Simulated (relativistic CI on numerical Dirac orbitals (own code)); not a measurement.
# Ca VIII (Ca⁷⁺): levels and lines

What are the lowest levels and the strongest lines of Ca⁷⁺? One CI run answers it; runs with one setting changed show what the result hangs on.

Program: relativistic CI on numerical Dirac orbitals (own code) version 4. Level of theory: Dirac-Coulomb-Breit CI, KLI orbitals optimised for each configuration, model QED (radiative potential, 1s self-energy scaled to tabulated hydrogen-like ionisation energies). These are calculated values, not measurements, unless marked.

**The experiment to reproduce.**

From NIST: ionisation energy of Ca⁷⁺ 147.24 ± 0.12 eV.

The results are compared with them further down.

## 1. What is computed

* ion: Ca⁷⁺ (Ca VIII)
* nuclear charge: 20
* electrons: 13
* isotope: A = 40
* first configuration typed: [Ne] 3s2 3p

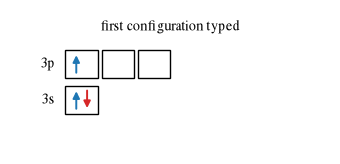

Occupation of the outer shells (arrows by Hund's rule).

## 2. Base run

The run's settings:

```ini
atom Ca  Z=20  charge=7  electrons=13
nucleus A=40  rms_radius_fm=3.4776
hamiltonian dirac-coulomb  breit=on  qed=on  c_scale=1
orbitals kli  potential=per-configuration
slater_scale 1
correlation none
mixing on
configurations
  [Ne] 3s2 3p
  [Ne] 3s 3p2
  [Ne] 3s2 3d
  [Ne] 3p3
  [Ne] 3s 3p 3d
  [Ne] 3p2 3d
  [Ne] 3s 3d2
  [Ne] 3s2 4s
  [Ne] 3s2 4p
  [Ne] 3p2 4s
  [Ne] 3s2 4d
  [Ne] 3p2 4p
  [Ne] 3s 3p 4s
  [Ne] 3s 3d 4s
  [Ne] 3s2 4f
  [Ne] 3s 3p 4p
  [Ne] 3s2 5s
  [Ne] 3s2 5p
  [Ne] 3s 3p 4d
  [Ne] 3s2 5d
  [Ne] 3p 3d 4p
  [Ne] 3s2 5f
  [Ne] 3s 3p 4f
  [Ne] 3s2 5g
  [Ne] 3s 4s2
  [Ne] 3s2 6s
  [Ne] 3s2 6p
  [Ne] 3s2 6d
  [Ne] 3s 3p 5s
  [Ne] 3s 3p 5p
  [Ne] 3s 4p2
  [Ne] 3s 3p 5d
  [Ne] 3p 3d2
  [Ne] 3d3
  [Ne] 3d2 4s
  [Ne] 3d2 4p
  [Ne] 3d2 4d
  [Ne] 3s 3d 4p
  [Ne] 3p 3d 4s
  [Ne] 3d 4s2
  [Ne] 3d 4s 4p
  [Ne] 3d 4s 4d
  [Ne] 3s 4s 4p
end
```

Launch:

```console
$ python run_levels.py task.json out
```

One command runs all members of the session, one after another, from task.json.

Results of the run (chosen fields of its result record, rounded):

```text
{
  "status": "converged",
  "levels [i, E_cm, J2, conf, term, w_term, jj, w_jj, g, tau_s, A_per_gI_MHz, B_per_Q_MHz]": [
    [0, 0, 1, "3s2 3p", "2P*", 0.9604, "3p1/2", 0.9604, 0.6653, "-", 7221, "-"],
    [1, 4256.619, 3, "3s2 3p", "2P*", 0.9598, "3p3/2", 0.9598, 1.334, 1.443, 1629, 2624],
    [2, 127492.1, 1, "3s 3p2", "4P", 0.9907, "3s 3p1/2^2", 0.4723, 2.669, 5.739e-07, 1.488e+04, "-"],
    [3, 129053.55, 3, "3s 3p2", "4P", 0.9916, "3s 3p1/2 3p3/2", 0.8927, 1.734, 2.85e-06, 6923, 2184],
    [4, 131396.94, 5, "3s 3p2", "4P", 0.9897, "3s 3p3/2^2", 0.6181, 1.6, 1.002e-06, 7089, -2755],
    [5, 171797.87, 3, "3s 3p2", "2D", 0.8473, "3s 3p1/2 3p3/2", 0.5804, 0.7999, 1.237e-09, -1859, 3310],
    [6, 172049.75, 5, "3s 3p2", "2D", 0.847, "3s 3p1/2 3p3/2", 0.5247, 1.201, 1.344e-09, 6724, 4727],
    [7, 220759.94, 1, "3s 3p2", "2S", 0.9524, "3s 3p3/2^2", 0.5843, 1.972, 1.339e-10, 2.759e+04, "-"],
    [8, 235963.03, 1, "3s 3p2", "2P", 0.9291, "3s 3p1/2 3p3/2", 0.6208, 0.6966, 4.782e-11, 4556, "-"],
    [9, 238531.25, 3, "3s 3p2", "2P", 0.9501, "3s 3p3/2^2", 0.55, 1.333, 4.667e-11, -1116, -2642],
    [10, 288151.6, 3, "3s2 3d", "2D", 0.8318, "3d3/2", 0.8318, 0.7993, 3.866e-11, 7.74, 712.4],
    [11, 288318.38, 5, "3s2 3d", "2D", 0.8329, "3d5/2", 0.8329, 1.2, 4.008e-11, 1234, 1012],
    [12, 335040.41, 3, "3p3", "2D*", 0.653, "3p1/2 3p3/2^2", 0.2793, 0.8017, 7.112e-10, 253.2, -236.6],
    [13, 335477.85, 5, "3p3", "2D*", 0.6577, "3p1/2 3p3/2^2", 0.6577, 1.2, 7.034e-10, 2983, -870.1],
    [14, 346968.06, 3, "3p3", "4S*", 0.9808, "3p1/2 3p3/2^2", 0.5594, 1.997, 5.42e-11, -40.35, -10.52],
    [15, 377519.31, 3, "3s 3p 3d", "4F*", 0.9965, "3s 3p1/2 3d3/2", 0.7669, 0.3993, 4.732e-08, -3222, 1461],
    [16, 378396.46, 5, "3s 3p 3d", "4F*", 0.9966, "3s 3p3/2 3d3/2", 0.3503, 1.029, 4.496e-08, 1775, 1362],
    [17, 379655.47, 7, "3s 3p 3d", "4F*", 0.9969, "3s 3p3/2 3d3/2", 0.3841, 1.238, 5.203e-08, 3281, 1965],
    [18, 380391.28, 1, "3p3", "2P*", 0.7692, "3p1/2 3p3/2^2", 0.7692, 0.6654, 1.313e-10, 5974, "-"],
    [19, 380501.18, 3, "3p3", "2P*", 0.7546, "3p3/2^3", 0.4524, 1.335, 1.33e-10, 970.2, -118.1],
    [20, 381333.64, 9, "3s 3p 3d", "4F*", 0.9981, "3s 3p3/2 3d5/2", 0.9981, 1.334, 7.85, 3775, 3156],
    [21, 410644.32, 5, "3s 3p 3d", "4P*", 0.9095, "3s 3p1/2 3d5/2", 0.7083, 1.58, 6.541e-11, 4826, 1058],
    [22, 411769.76, 3, "3s 3p 3d", "4P*", 0.8674, "3s 3p3/2 3d5/2", 0.3115, 1.665, 6.209e-11, 5573, 285.9],
    [23, 412718.68, 1, "3s 3p 3d", "4P*", 0.8918, "3s 3p3/2 3d3/2", 0.6302, 2.391, 6.228e-11, 1.236e+04, "-"],
    [24, 415056.76, 1, "3s 3p 3d", "4D*", 0.8899, "3s 3p3/2 3d3/2", 0.596, 0.2766, 4.045e-11, -5452, "-"],
    [25, 415610.32, 3, "3s 3p 3d", "4D*", 0.8664, "3s 3p3/2 3d3/2", 0.7003, 1.268, 4.108e-11, 3239, -547.7],
    [26, 416049.34, 5, "3s 3p 3d", "4D*", 0.9134, "3s 3p3/2 3d3/2", 0.5098, 1.39, 4.056e-11, 4245, -1438],
    [27, 416257.56, 7, "3s 3p 3d", "4D*", 0.9925, "3s 3p3/2 3d5/2", 0.7007, 1.429, 3.96e-11, 4610, -2397],
    [28, 427820.83, 5, "3s 3p 3d", "2D*", 0.7893, "3s 3p3/2 3d5/2", 0.4532, 1.202, 4.917e-11, 5262, -2055],
    [29, 427848.28, 3, "3s 3p 3d", "2D*", 0.7914, "3s 3p3/2 3d5/2", 0.3222, 0.8007, 4.903e-11, -3330, -1464],
    [30, 451785.77, 5, "3s 3p 3d", "2F*", 0.9834, "3s 3p1/2 3d5/2", 0.4254, 0.857, 1.022e-10, 2163, 2635],
    [31, 455170.14, 7, "3s 3p 3d", "2F*", 0.9845, "3s 3p3/2 3d5/2", 0.6517, 1.143, 1.006e-10, 203.6, 3063],
    [32, 494855.86, 3, "3s 3p 3d", "2P*", 0.8216, "3s 3p1/2 3d3/2", 0.3113, 1.33, 3.331e-11, 4472, 472.8],
    [33, 496318.61, 1, "3s 3p 3d", "2P*", 0.841, "3s 3p3/2 3d5/2", 0.6814, 0.6657, 3.429e-11, -5386, "-"],
    [34, 496551.52, 7, "3s 3p 3d", "2F*", 0.9612, "3s 3p1/2 3d5/2", 0.3982, 1.143, 3.141e-11, 4110, 2993],
    "... 346 more rows left out ..."
  ],
  "lines, the strongest and those to the lowest levels [upper, lower, type, S_au, A_per_s, branching]": [
    [95, 10, "E1", 2.253, 7.892e+10, 0.812],
    [96, 11, "E1", 3.219, 8.448e+10, 0.87],
    [127, 4, "E1", 0.465, 4.187e+10, 0.9253],
    [164, 15, "E1", 1.745, 7.561e+10, 0.7549],
    [165, 16, "E1", 1.994, 6.464e+10, 0.642],
    [166, 17, "E1", 2.216, 5.735e+10, 0.5673],
    [166, 27, "E1", 2.098, 4.329e+10, 0.4283],
    [168, 25, "E1", 1.237, 4.294e+10, 0.4217],
    [170, 26, "E1", 1.468, 3.83e+10, 0.3785],
    [171, 17, "E1", 1.327, 3.489e+10, 0.3456],
    [171, 27, "E1", 2.279, 4.784e+10, 0.4738],
    [173, 20, "E1", 4.565, 9.912e+10, 0.9981],
    [174, 29, "E1", 1.415, 4.707e+10, 0.4587],
    [175, 28, "E1", 1.484, 3.705e+10, 0.3607],
    [179, 21, "E1", 1.884, 5.317e+10, 0.5344],
    [180, 22, "E1", 1.325, 4.972e+10, 0.5051],
    [188, 30, "E1", 2.743, 6.381e+10, 0.6589],
    [191, 31, "E1", 3.432, 6.347e+10, 0.6568],
    [191, 34, "E1", 2.343, 3.245e+10, 0.3358],
    [192, 32, "E1", 2.794, 6.584e+10, 0.7345],
    [242, 38, "E1", 2.061, 6.473e+10, 0.522],
    [243, 39, "E1", 3.081, 7.232e+10, 0.5832],
    [252, 31, "E1", 1.036, 3.1e+10, 0.2557],
    [252, 34, "E1", 2.586, 6.058e+10, 0.4997],
    [252, 96, "E1", 12.38, 2.885e+10, 0.2379],
    [253, 35, "E1", 2.092, 6.1e+10, 0.5035],
    [255, 37, "E1", 2.05, 7.157e+10, 0.6437],
    [321, 118, "E1", 6.954, 3.084e+10, 0.635]
  ],
  "n_levels_all": 640,
  "total_energy [Ha]": -663.01078805,
  "configurations [conf, odd, states, E_av_cm, breit_Ha, qed_Ha, corr_Ha]": [
    ["3s2 3p", 1, 6, 22565.2, 0.1872, 0.1265, "-"],
    ["3s 3p2", 0, 30, 188191, 0.1872, 0.1256, "-"],
    ["3s2 3d", 0, 10, 290078, 0.186, 0.1265, "-"],
    ["3p3", 1, 20, 388760, 0.1873, 0.1248, "-"],
    ["3s 3p 3d", 1, 120, 440247, 0.186, 0.1257, "-"],
    ["3p2 3d", 0, 150, 625371, 0.1861, 0.1248, "-"],
    ["3s 3d2", 0, 90, 702375, 0.1848, 0.1257, "-"],
    ["3s2 4s", 0, 2, 565714, 0.1863, 0.1269, "-"],
    ["3s2 4p", 1, 6, 632029, 0.1863, 0.1266, "-"],
    ["3p2 4s", 0, 30, 913455, 0.1864, 0.1251, "-"],
    ["3s2 4d", 0, 10, 717277, 0.1859, 0.1266, "-"],
    ["3p2 4p", 1, 90, 973957, 0.1865, 0.1248, "-"],
    ["3s 3p 4s", 1, 24, 721778, 0.1863, 0.126, "-"],
    ["3s 3d 4s", 0, 40, 977607, 0.1851, 0.126, "-"],
    "... 29 more rows left out ..."
  ],
  "radial 3s2 3p [Ha, bohr]": {"<r^-3>(3p)": 28.831, "<r^1>(3p)": 1.0557, "<r^2>(3p)": 1.2826, "<r^4>(3p)": 2.5562, "zeta(3p)": 0.013248},
  "radial 3s 3p2 [Ha, bohr]": {"<r^1>(3s)": 1.025, "<r^2>(3s)": 1.1947, "<r^4>(3s)": 2.1421, "<r^-3>(3p)": 28.88, "<r^1>(3p)": 1.0549, "<r^2>(3p)": 1.2806, "<r^4>(3p)": 2.5469, "F2(3p,3p)": 0.4358, "G1(3s,3p)": 0.57845, "zeta(3p)": 0.013217},
  "ionisation_energy [eV]": 146.723
}
```

Run time: 1.5 s. Hardware: 1 thread of Arm Neoverse V2, shared host.

The same levels in spectroscopic notation (° marks odd parity):

```
       level  energy (cm⁻¹)  LS purity (%)  jj purity (%)  radiative lifetime (s)
   3p 2P°1/2            0.0             96             96                       -
   3p 2P°3/2         4256.6             96             96                     1.4
3s 3p2 4P1/2         127492             99             47                 5.7e-07
3s 3p2 4P3/2         129054             99             89                 2.8e-06
3s 3p2 4P5/2         131397             99             62                   1e-06
3s 3p2 2D3/2         171798             85             58                 1.2e-09
3s 3p2 2D5/2         172050             85             52                 1.3e-09
3s 3p2 2S1/2         220760             95             58                 1.3e-10
3s 3p2 2P1/2         235963             93             62                 4.8e-11
3s 3p2 2P3/2         238531             95             55                 4.7e-11
    3d 2D3/2         288152             83             83                 3.9e-11
    3d 2D5/2         288318             83             83                   4e-11
  3p3 2D°3/2         335040             65             28                 7.1e-10
  3p3 2D°5/2         335478             66             66                   7e-10
```

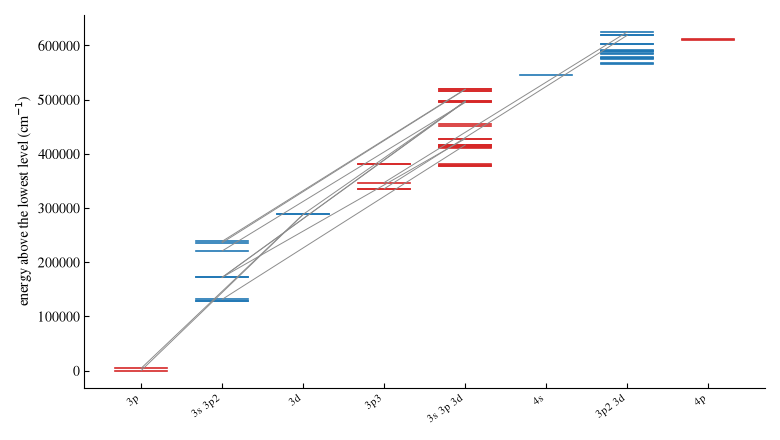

Levels by configuration, even parity blue and odd red; grey lines, where drawn, are strong E1 transitions.

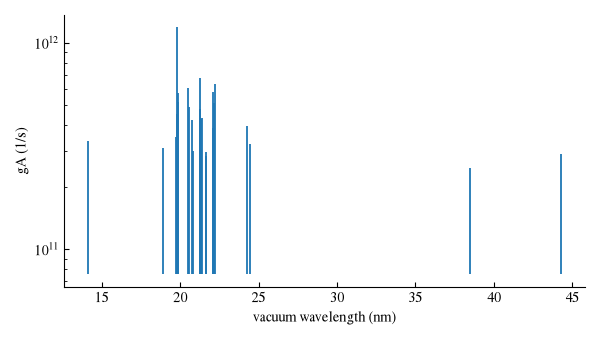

The strongest E1 lines among the lowest 381 of 640 levels, at the computed wavelengths.

The strongest allowed lines among the lowest 381 of 640 levels, ranked by gA:

```
              upper                 lower  wavelength (nm)   A (1/s)
    3s 3p 4f 4G11/2       3s 3p 3d 4F°9/2            19.81  9.91e+10
          4f 2F°7/2              3d 2D5/2            21.29  8.45e+10
     3s 3p 4f 2G9/2       3s 3p 3d 2F°7/2            22.21  6.35e+10
3s 3p 4f 2G9/2 (ii)  3s 3p 3d 2F°7/2 (ii)            20.53  6.06e+10
3s 3p 4f 2F7/2 (ii)  3s 3p 3d 2D°5/2 (ii)            22.10  7.23e+10
     3s 3p 4f 4F9/2       3s 3p 3d 4F°7/2            19.86  5.73e+10
     3s 3p 4f 4G7/2       3s 3p 3d 4F°5/2            19.84  6.46e+10
     3s 3p 4f 2G7/2       3s 3p 3d 2F°5/2            22.16  6.38e+10
3s 3p 4f 2G7/2 (ii)  3s 3p 3d 2F°5/2 (ii)            20.55   6.1e+10
     3s 3p 4f 4G9/2       3s 3p 3d 4D°7/2            21.29  4.78e+10
```

## 3. Slater integrals scaled by 0.9

Changes to the settings of step 2:

```diff
@@ -4,3 +4,3 @@
 orbitals kli  potential=per-configuration
-slater_scale 1
+slater_scale 0.9
 correlation none
```

Result record:

```text
{
  "status": "converged",
  "levels [i, E_cm, J2, conf, term, w_term, w_jj]": [
    [0, 0, 1, "3s2 3p", "2P*", 0.9668, 0.9668],
    [1, 4275.8693, 3, "3s2 3p", "2P*", 0.9663, 0.9663],
    [2, 130152.17, 1, "3s 3p2", "4P", 0.9918, 0.4762],
    [3, 131722.26, 3, "3s 3p2", "4P", 0.9929, 0.8947],
    [4, 134056.95, 5, "3s 3p2", "4P", 0.9907, 0.6154],
    [5, 172046.09, 3, "3s 3p2", "2D", 0.8692, 0.5976],
    [6, 172289.89, 5, "3s 3p2", "2D", 0.8687, 0.5356],
    [7, 215038.42, 1, "3s 3p2", "2S", 0.9535, 0.5831],
    [8, 229498.94, 1, "3s 3p2", "2P", 0.9347, 0.6245],
    [9, 232056.85, 3, "3s 3p2", "2P", 0.9583, 0.5588],
    [10, 285015.61, 3, "3s2 3d", "2D", 0.8563, 0.8563],
    [11, 285200.1, 5, "3s2 3d", "2D", 0.8572, 0.8572],
    "... 370 more rows left out ..."
  ],
  "n_levels_all": 640,
  "total_energy [Ha]": -662.99494744,
  "configurations [conf, odd, states, E_av_cm, breit_Ha, qed_Ha, corr_Ha]": [
    ["3s2 3p", 1, 6, 19088.6, 0.1872, 0.1265, "-"],
    ["3s 3p2", 0, 30, 184715, 0.1872, 0.1256, "-"],
    ["3s2 3d", 0, 10, 286601, 0.186, 0.1265, "-"],
    ["3p3", 1, 20, 385283, 0.1873, 0.1248, "-"],
    ["3s 3p 3d", 1, 120, 436770, 0.186, 0.1257, "-"],
    ["3p2 3d", 0, 150, 621894, 0.1861, 0.1248, "-"],
    ["3s 3d2", 0, 90, 698899, 0.1848, 0.1257, "-"],
    ["3s2 4s", 0, 2, 562237, 0.1863, 0.1269, "-"],
    ["3s2 4p", 1, 6, 628552, 0.1863, 0.1266, "-"],
    ["3p2 4s", 0, 30, 909978, 0.1864, 0.1251, "-"],
    ["3s2 4d", 0, 10, 713800, 0.1859, 0.1266, "-"],
    ["3p2 4p", 1, 90, 970480, 0.1865, 0.1248, "-"],
    ["3s 3p 4s", 1, 24, 718302, 0.1863, 0.126, "-"],
    ["3s 3d 4s", 0, 40, 974130, 0.1851, 0.126, "-"],
    "... 29 more rows left out ..."
  ],
  "ionisation_energy [eV]": 146.723
}
```

It took 1.5 s on 1 thread of Arm Neoverse V2, shared host.

How the levels moved (cm⁻¹, from the main run's lowest level):

```
       level  main run    shift
   3p 2P°3/2    4256.6    +19.3
3s 3p2 4P1/2    127492  +2660.1
3s 3p2 4P3/2    129054  +2668.7
3s 3p2 4P5/2    131397  +2660.0
3s 3p2 2D3/2    171798   +248.2
3s 3p2 2D5/2    172050   +240.1
3s 3p2 2S1/2    220760  -5721.5
3s 3p2 2P1/2    235963  -6464.1
3s 3p2 2P3/2    238531  -6474.4
    3d 2D3/2    288152  -3136.0
    3d 2D5/2    288318  -3118.3
  3p3 2D°3/2    335040  +3727.6
```

## 4. Without configuration mixing

Changes to the settings of step 3:

```diff
@@ -4,5 +4,5 @@
 orbitals kli  potential=per-configuration
-slater_scale 0.9
+slater_scale 1
 correlation none
-mixing on
+mixing off
 configurations
```

Result record:

```text
{
  "status": "converged",
  "levels [i, E_cm, J2, conf, term, w_term, w_jj]": [
    [0, 0, 1, "3s2 3p", "2P*", 1, 1],
    [1, 4372.4405, 3, "3s2 3p", "2P*", 1, 1],
    [2, 112187.87, 1, "3s 3p2", "4P", 0.9989, 0.4734],
    [3, 113755.08, 3, "3s 3p2", "4P", 0.9998, 0.8976],
    [4, 116137.65, 5, "3s 3p2", "4P", 0.999, 0.6359],
    [5, 179940.51, 3, "3s 3p2", "2D", 0.9989, 0.688],
    [6, 180094.04, 5, "3s 3p2", "2D", 0.999, 0.6359],
    [7, 214367.41, 1, "3s 3p2", "2S", 0.9905, 0.6363],
    [8, 239995.14, 1, "3s 3p2", "2P", 0.9916, 0.6638],
    [9, 242740.81, 3, "3s 3p2", "2P", 0.999, 0.5856],
    [10, 270267.4, 3, "3s2 3d", "2D", 1, 1],
    [11, 270534.31, 5, "3s2 3d", "2D", 1, 1],
    "... 380 more rows left out ..."
  ],
  "n_levels_all": 640,
  "total_energy [Ha]": -662.92125397,
  "configurations [conf, odd, states, E_av_cm, breit_Ha, qed_Ha, corr_Ha]": [
    ["3s2 3p", 1, 6, 2914.96, 0.1872, 0.1265, "-"],
    ["3s 3p2", 0, 30, 168541, 0.1872, 0.1256, "-"],
    ["3s2 3d", 0, 10, 270428, 0.186, 0.1265, "-"],
    ["3p3", 1, 20, 369110, 0.1873, 0.1248, "-"],
    ["3s 3p 3d", 1, 120, 420597, 0.186, 0.1257, "-"],
    ["3p2 3d", 0, 150, 605721, 0.1861, 0.1248, "-"],
    ["3s 3d2", 0, 90, 682725, 0.1848, 0.1257, "-"],
    ["3s2 4s", 0, 2, 546063, 0.1863, 0.1269, "-"],
    ["3s2 4p", 1, 6, 612378, 0.1863, 0.1266, "-"],
    ["3p2 4s", 0, 30, 893805, 0.1864, 0.1251, "-"],
    ["3s2 4d", 0, 10, 697626, 0.1859, 0.1266, "-"],
    ["3p2 4p", 1, 90, 954306, 0.1865, 0.1248, "-"],
    ["3s 3p 4s", 1, 24, 702128, 0.1863, 0.126, "-"],
    ["3s 3d 4s", 0, 40, 957956, 0.1851, 0.126, "-"],
    "... 29 more rows left out ..."
  ]
}
```

Wall time 1.5 s (1 thread of Arm Neoverse V2, shared host).

Shifts of the excitation energies against the main run, counted from its lowest level (cm⁻¹): (levels that can't be paired are left out)

```
       level  main run     shift
   3p 2P°3/2    4256.6    +115.8
3s 3p2 4P1/2    127492  -15304.2
3s 3p2 4P3/2    129054  -15298.5
3s 3p2 4P5/2    131397  -15259.3
3s 3p2 2D3/2    171798   +8142.6
3s 3p2 2D5/2    172050   +8044.3
3s 3p2 2S1/2    220760   -6392.5
3s 3p2 2P1/2    235963   +4032.1
3s 3p2 2P3/2    238531   +4209.6
    3d 2D3/2    288152  -17884.2
    3d 2D5/2    288318  -17784.1
```

## 5. The first configuration alone

The run's settings:

```ini
atom Ca  Z=20  charge=7  electrons=13
nucleus A=40  rms_radius_fm=3.4776
hamiltonian dirac-coulomb  breit=on  qed=on  c_scale=1
orbitals kli  potential=per-configuration
slater_scale 1
correlation none
mixing on
configurations
  [Ne] 3s2 3p
end
```

Result record:

```text
{
  "status": "converged",
  "levels [i, E_cm, J2, conf, term, w_term, w_jj]": [
    [0, 0, 1, "3p", "2P*", 1, 1],
    [1, 4372.4405, 3, "3p", "2P*", 1, 1]
  ],
  "n_levels_all": 2,
  "total_energy [Ha]": -662.92125397,
  "configurations [conf, odd, states, E_av_cm, breit_Ha, qed_Ha, corr_Ha]": [
    ["3p", 1, 6, 2914.96, 0.1872, 0.1265, "-"]
  ]
}
```

Run time: 0.032 s. Hardware: 1 thread of Arm Neoverse V2, shared host.

Shifts of the excitation energies against the main run, counted from its lowest level (cm⁻¹): (levels that can't be paired are left out)

```
    level  main run   shift
3p 2P°3/2    4256.6  +115.8
```

## 6. What each setting moved

| run | time | mean size of shift, levels followed (cm⁻¹) | lowest level | ionisation energy (eV) |
| --- | --- | --- | --- | --- |
| main run | 1.5 s | 0 | 3p 2P°1/2 | 146.72 |
| Slater integrals scaled by 0.9 | 1.5 s | 3095 | 3p 2P°1/2 | 146.72 |
| without configuration mixing | 1.5 s | 10224 | 3p 2P°1/2 | - |
| the first configuration alone | 0.032 s | 116 | 3p 2P°1/2 | - |

The measured ionisation energy (NIST) is 147.24 eV.

## 7. Summary of results

| quantity | value |
| --- | --- |
| lowest level | 3p 2P°1/2 |
| first excitation | 3p 2P°3/2, 4256.6 cm⁻¹ |
| lowest level of the other parity | 3s 3p2 4P1/2, 127492 cm⁻¹ |
| levels in the model | 640 |
| fastest E1 line (by rate) to the lowest level among the lowest 381 of 640 levels | 34.70 nm, from 3d 2D3/2 |
| ionisation energy | 146.72 eV |
| ionisation energy, measured (NIST) | 147.24 eV |

What this shows: The lowest level is 3p 2P°1/2, 96 % pure in LS and 96 % in jj coupling; over the low levels the means are 89 and 66 %, so LS coupling describes them better. The ionisation energy from the two ground configurations alone is 0.35 % below the measured value. The largest mover is «without configuration mixing» (10224 cm⁻¹ on average). Lifetimes count radiative decay inside the model alone.
